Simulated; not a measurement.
# TaSe₂: zone-centre modes as displacements

TaSe₂, trigonal, space group R3̄m (No. 166). Drawn is one of the zone-centre modes. The arrows give direction and relative size of each atom's displacement. Modes computed with PBEsol by linear response, at the computed lattice constants.

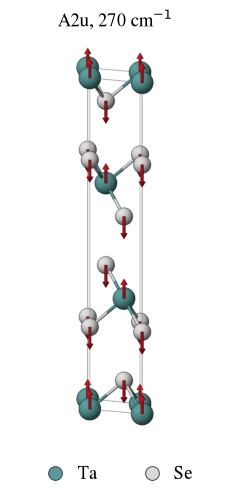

The A2u mode at 270 cm⁻¹: Se has 53 % of the kinetic energy.

TaSe₂ normally takes another structure (P6₃/mmc).

The run (DFPT phonons, PBEsol, TaSe2, 3 atoms, k-mesh 18×18×18, cutoff 420 eV) took 20 s on 1 × NVIDIA GB200 (shared by up to 2 runs) with 16 threads of Arm Neoverse V2, shared host.
